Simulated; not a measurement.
# GaSb: zone-centre modes as displacements

GaSb (space group I4̄m2, No. 119). Drawn is one of the zone-centre modes. The arrows give direction and relative size of each atom's displacement. Modes computed with PBEsol by linear response (a plane-wave cutoff of 420 eV and 18 × 18 × 18 k-points), at the computed lattice constants.

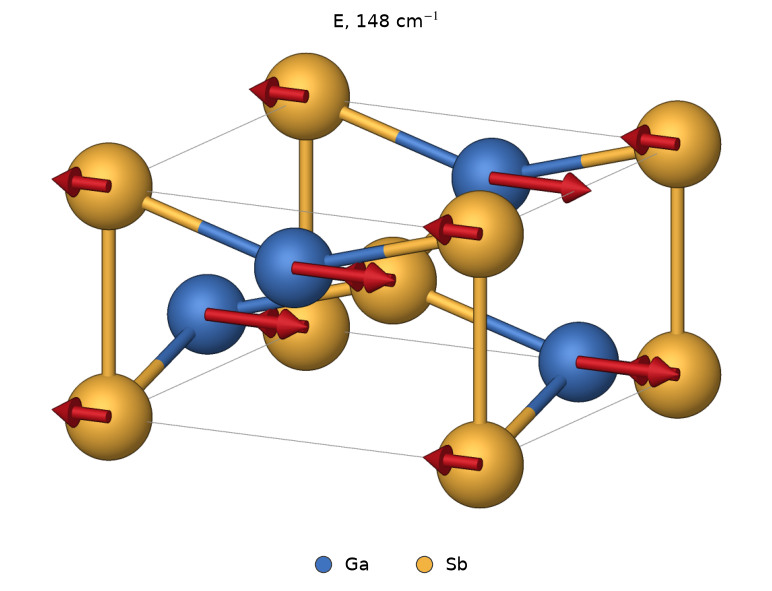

The E mode at 148 cm⁻¹ is twofold, so the motion can also point elsewhere; in it the Ga and Sb atoms move against each other, Ga 1.7 times as far as Sb, the inverse of their mass ratio.

This is not the usual form of GaSb, which has the space group F4̄3m.

Measured cost: 34 s on 8 threads of AMD EPYC 9R14 (Zen 4), shared host (DFPT phonons, PBEsol, GaSb, 2 atoms, k-mesh 18×18×18, cutoff 420 eV).
